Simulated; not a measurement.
# Collinear magnetic orders of K2MnF4, part 2 of 2

Aim: find out whether K2MnF4 carries moments, and which collinear order costs least.

Plane-wave spin-polarised DFT; first run at PBEsol with U = 4 eV on Mn d; each input names its own settings.

So far, largest site moment (μB): step 2 (order 1, typed as ferro +) 4.18; step 3 (run 2 (antiferro q=(0,0,1/2) +−)) 4.16.

### 4. Start 3: antiferro q=(0,1/2,0) +−

Level of this step: PBEsol with U = 4 eV on Mn d; plane-wave spin-polarised DFT, collinear, default PAW files, self-consistent single point.

The density is converged from the given moments; the state reached depends on that start.

The shells start from the occupation matrices of the lowest run so far, in the hope that the orders share one orbital state.

The cell is doubled to 14 atoms to hold this order.

This run holds the same structure in another cell (b 7.227 → 14.453 Å, c 14.453 → 7.227 Å).

input.yaml reads:

```yaml
crystal:
  lattice:
    - [-2.0772624907, 2.0772624907, 6.6026141414]
    - [4.1545249814, -4.1545249814, 13.2052282828]
    - [2.0772624907, 2.0772624907, -6.6026141414]
  atoms:
    - { symbol: K, position: [0.35459956, 0.17729978, 0.0] }
    - { symbol: K, position: [0.35459956, 0.67729978, 0.0] }
    - { symbol: K, position: [0.64540044, 0.32270022, 0.0] }
    - { symbol: K, position: [0.64540044, 0.82270022, 0.0] }
    - { symbol: Mn, position: [0.0, 0.0, 0.0], spin: 4.5 }
    - { symbol: Mn, position: [0.0, 0.5, 0.0], spin: -4.5 }
    - { symbol: F, position: [0.15976346, 0.07988173, 0.0] }
    - { symbol: F, position: [0.15976346, 0.57988173, 0.0] }
    - { symbol: F, position: [0.84023654, 0.42011827, 0.0] }
    - { symbol: F, position: [0.84023654, 0.92011827, 0.0] }
    - { symbol: F, position: [0.5, 0.0, 0.5] }
    - { symbol: F, position: [0.5, 0.5, 0.5] }
    - { symbol: F, position: [0.0, 0.25, 0.5] }
    - { symbol: F, position: [0.0, 0.75, 0.5] }
magnetization:
  spin_polarized: true
kpoints:
  mp_grid: { grid: [10, 5, 10] }
hamiltonian:
  xc: pbesol
  hubbard:
    occupation_matrices:
      a2_more:
        matrix:
          - [0.9958, 0.0, 0.0, 0.0, 0.0]
          - [0.0, 0.998, 0.0, 0.0, 0.0]
          - [0.0, 0.0, 0.998, 0.0, 0.0]
          - [0.0, 0.0, 0.0, 0.9941, 0.0]
          - [0.0, 0.0, 0.0, 0.0, 0.998]
      a2_less:
        matrix:
          - [0.0889, 0.0, 0.0, 0.0, 0.0]
          - [0.0, 0.0301, 0.0, 0.0, 0.0]
          - [0.0, 0.0, 0.0301, 0.0, 0.0]
          - [0.0, 0.0, 0.0, 0.0882, 0.0]
          - [0.0, 0.0, 0.0, 0.0, 0.0295]
    sites:
      - { site: 4, l: d, u_eff: 4.0, starting_ns: [{ spin: up, occupation_matrix: a2_more }, { spin: down, occupation_matrix: a2_less }] }
      - { site: 5, l: d, u_eff: 4.0, starting_ns: [{ spin: up, occupation_matrix: a2_less }, { spin: down, occupation_matrix: a2_more }] }
    projectors: ortho-atomic
scf:
  occupations: { method: fermi_dirac, width: 0.02 }
  lower_state_search: "off"
checkpoint:
  write: ground.run
  compress: false
  write_wavefunctions: false
  write_every: 100000
```

The run is started by

```console
$ dft run input.yaml --threads 8 --pin off --max-ram 15360MiB --backend cpu --events-out ev --progress --plain --runs-dir out
```

Numbers of over 12 decimals in the logs are rounded to 6 here.

The program printed:

```text
[...]
Crystal: 14 atoms, lattice volume = 227.923 Å³
Basis set: ecut = 420 eV, 4419 PW (Γ), FFT grids on a1+a3, a2+2a3, a3
Bands: 80, of which v1, the nominal top of the filled ones, is band 61 counted from 1 (60 counted from 0)
Symmetry: 4 space group operations
[...]
k-points: 141 of 500
[...]
Starting moments: Σ|m| = 9 μB on 2 of 14 sites
[...]
Free energy (F): -20217.583884 eV
[...]
Internal energy: -20217.583884 eV  (E = F + TS)
E sigma→0 (E₀):  -20217.583884 eV
Fermi energy:    6.563556 eV
[...]
--- Specified on-site occupations, and those of the state reported ---
  electrons in the specified blocks: 10.5014 specified, 10.4961 found
[...]
Occupation matrices written to <dir>
[key lines of the parts left out:]
SCF converged after 13 iterations
Magnetization: 0.0000 μB (61.0000 up, 61.0000 down)
```

It took 31 s on 8 threads of Arm Neoverse V2, shared host; peak memory 3.7 GiB; 4 min of CPU time.

Site moment by atom:

| atom | site moment (μB) |
| --- | --- |
| K1 | 0.00 |
| K2 | 0.00 |
| K3 | 0.00 |
| K4 | 0.00 |
| Mn5 | 4.17 |
| Mn6 | -4.17 |
| F7 | 0.03 |
| F8 | -0.03 |
| F9 | -0.03 |
| F10 | 0.03 |
| F11 | 0.05 |
| F12 | -0.05 |
| F13 | 0.00 |
| F14 | 0.00 |

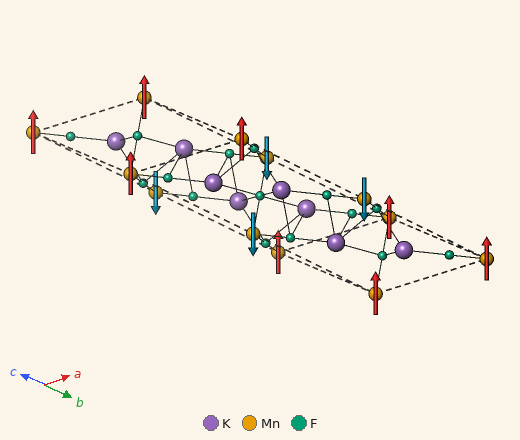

Site moment as arrows, the longest 4.17 μB. Up and down stand for the sign. Arrows give size and sign along the axis of quantisation, drawn up and down the page. The two directions have two colours. Some periodic images of atoms are drawn too.

The run ends antiferromagnetic, with moments up to 4.17 μB, 1.66 meV an atom below the first run in free energy.

### 5. Order 4, typed as ferro +

The density is converged from the given moments; the state reached depends on that start.

An open shell under U can end in several orbital states, so this order is run again from the occupation matrices of the lowest run so far.

input.yaml reads:

```yaml
crystal:
  lattice:
    - [-2.0772624907, 2.0772624907, 6.6026141414]
    - [2.0772624907, -2.0772624907, 6.6026141414]
    - [2.0772624907, 2.0772624907, -6.6026141414]
  atoms:
    - { symbol: K, position: [0.35459956, 0.35459956, 0.0] }
    - { symbol: K, position: [0.64540044, 0.64540044, 0.0] }
    - { symbol: Mn, position: [0.0, 0.0, 0.0], spin: 4.5 }
    - { symbol: F, position: [0.15976346, 0.15976346, 0.0] }
    - { symbol: F, position: [0.84023654, 0.84023654, 0.0] }
    - { symbol: F, position: [0.5, 0.0, 0.5] }
    - { symbol: F, position: [0.0, 0.5, 0.5] }
magnetization:
  spin_polarized: true
kpoints:
  mp_grid: { grid: [10, 10, 10] }
hamiltonian:
  xc: pbesol
  hubbard:
    occupation_matrices:
      a2_more:
        matrix:
          - [0.9958, 0.0, 0.0, 0.0, 0.0]
          - [0.0, 0.998, 0.0, 0.0, 0.0]
          - [0.0, 0.0, 0.998, 0.0, 0.0]
          - [0.0, 0.0, 0.0, 0.9941, 0.0]
          - [0.0, 0.0, 0.0, 0.0, 0.998]
      a2_less:
        matrix:
          - [0.0889, 0.0, 0.0, 0.0, 0.0]
          - [0.0, 0.0301, 0.0, 0.0, 0.0]
          - [0.0, 0.0, 0.0301, 0.0, 0.0]
          - [0.0, 0.0, 0.0, 0.0882, 0.0]
          - [0.0, 0.0, 0.0, 0.0, 0.0295]
    sites:
      - { site: 2, l: d, u_eff: 4.0, starting_ns: [{ spin: up, occupation_matrix: a2_more }, { spin: down, occupation_matrix: a2_less }] }
    projectors: ortho-atomic
scf:
  occupations: { method: fermi_dirac, width: 0.02 }
  lower_state_search: "off"
checkpoint:
  write: ground.run
  compress: false
  write_wavefunctions: false
  write_every: 100000
```

The program printed:

```text
[...]
Crystal: 7 atoms, lattice volume = 113.962 Å³
Basis set: ecut = 420 eV, 2195 PW (Γ), FFT grids on a1+a3, a2+a3, a3
Bands: 40, of which v1, the nominal top of the filled ones, is band 31 counted from 1 (30 counted from 0)
Symmetry: 16 space group operations
[...]
k-points: 102 of 1000
[...]
Starting moments: Σ|m| = 4.5 μB on 1 of 7 sites
[...]
Free energy (F): -10108.780357 eV
[...]
Internal energy: -10108.780357 eV  (E = F + TS)
E sigma→0 (E₀):  -10108.780357 eV
Fermi energy:    6.679327 eV
[...]
--- Specified on-site occupations, and those of the state reported ---
  electrons in the specified blocks: 5.2507 specified, 5.2433 found
[...]
Occupation matrices written to <dir>
[key lines of the parts left out:]
SCF converged after 17 iterations
Magnetization: 5.0000 μB (33.0000 up, 28.0000 down)
```

Elapsed: 14 s, on 8 threads; peak memory 1.1 GiB.

The run ends ferromagnetic, with moments up to 4.18 μB.

It ends on the same state as the earlier run of this order.

### 6. Ranking

Lowest of the starts tried; no proof of the ground state. Ranking, by row:

| typed order | final state | order kept | energy over the lowest (meV an atom) | energy (meV a magnetic atom) | largest moment (μB) | net moment (μB a cell) | atoms |
| --- | --- | --- | --- | --- | --- | --- | --- |
| antiferro q=(0,0,1/2) +- | antiferromagnetic | yes | 0 | 0 | 4.164 | 0 | 14 |
| antiferro q=(0,1/2,0) +- | antiferromagnetic | yes | 1.531 | 10.71 | 4.171 | 0 | 14 |
| ferro + | ferromagnetic | yes | 3.186 | 22.3 | 4.18 | 5 | 7 |

### 7. Against a Heisenberg model

Couplings from a run on the lowest state (constrained moments), the nearest shells, then any above a tenth of the largest J:

| pair | distance (Å) | mean J (meV) | range within the shell (meV) |
| --- | --- | --- | --- |
| Mn–Mn | 4.15 | -2.96 | 0 |
| Mn–Mn | 5.88 | -0.0257 | 0 |
| Mn–Mn | 7.23 | 9.6e-4 | 0 |
| Mn–Mn | 8.31 | 0.0120 | 0 |
| Mn–Mn | 9.29 | 1.9e-4 | 0 |
| Mn–Mn | 9.31 | -4.5e-5 | 0 |

With E = −Σ J e·e over ordered pairs, summed pair by pair out to 11.01 Å, the orders cost (meV a magnetic atom):

| typed order | self-consistent | from the couplings |
| --- | --- | --- |
| antiferro q=(0,0,1/2) +- | 0.0 | 0.0 |
| antiferro q=(0,1/2,0) +- | 10.7 | 11.6 |
| ferro + | 22.3 | 23.7 |

### 8. Outcome

```yaml
lowest_state_found: antiferromagnetic (typed antiferro q=(0,0,1/2) +−)
largest_site_moment_in_that_state: 4.16 μB
net_moment_a_cell_in_that_state: 0 μB
next_state: antiferromagnetic, 10.7 meV a magnetic atom higher
```

Of the runs that finished, the antiferromagnetic state from the start «antiferro q=(0,0,1/2) +−» lies lowest, with moments up to 4.16 μB, 11 meV a magnetic atom below the next, another antiferromagnetic state. The moments on Mn change by no more than 1 % between the orders, so they keep their size. The couplings rank the orders as the self-consistent runs do; the largest miss is 1.37 meV, on an order at 22.3 meV.

To bear in mind: Only 3 distinct collinear end states were compared; further patterns, canted and longer-period orders are not in the ranking. The cell is a computed entry of a database, at its computed volume; whether it is the phase that this substance takes at low temperature was not checked, so the results belong to this structure alone. The program's own search for lower states was off in the run that this rests on.

[Logs and program files are shortened in this print: banners, set-up blocks, solver, clock and traceback lines can be left out without a mark of their own.]

[Logs are printed without paths, hosts, clocks, repeated set-up lines and the standing remarks that a program may print on its own settings, such as how far it seeks lower states.]

[Hosts, paths, dates, database ids (printed as entryN), source tags and the programs' standing remarks are cut or masked in the printed files.]

[Where a cell is said to come from a database of computed structures, the database is the Materials Project.]
